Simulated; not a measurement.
# ε₂ of AgBr by PBE, r²SCAN and LDA

AgBr (space group Fm3̄m, No. 225); a = 5.740 Å. The same cell was run with PBE, r²SCAN and LDA on 8 × 8 × 8 k-points, for independent particles. The plot shows ε₂.

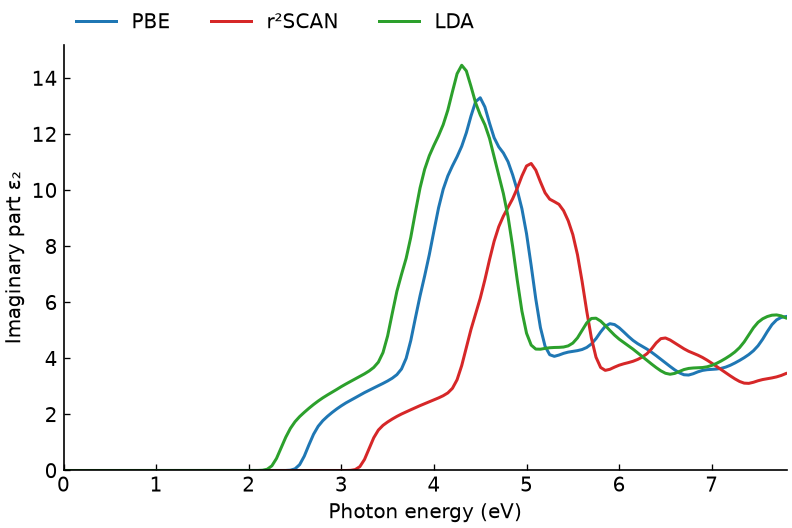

| functional | smallest vertical gap (eV) | ε∞ | one peak of ε₂ (eV) |
| --- | --- | --- | --- |
| PBE | 2.61 | 6.41 | 4.5 |
| r²SCAN | 3.29 | 5.44 | 5.0 |
| LDA | 2.31 | 6.94 | 4.3 |

r²SCAN opens the widest vertical gap, 3.29 eV, 0.98 eV more than LDA, and has the lowest ε∞. Small bumps can be left over from the k-mesh. The attraction between electron and hole is left out; it would move strength to lower energies. Local fields are left out. With PBE the smallest gap of all, 0.75 eV on the mesh, is indirect; the weak absorption that sets in there needs phonons and is missing here. All of these functionals as a rule give too small a gap.

Unless a measurement is named, the values are calculated.

What the underlying runs cost (SCF and optical response, AgBr, 2 atoms, k-mesh 7×7×7, dense mesh 8×8×8), all on 4 threads of Intel Xeon Platinum 8375C at 2.90GHz (Ice Lake), shared host:

| level | cutoff | wall time |
| --- | --- | --- |
| PBE | 420 eV | 4.3 s |
| LDA | 420 eV | 4.3 s |
| r2SCAN | 500 eV | 6.6 s |
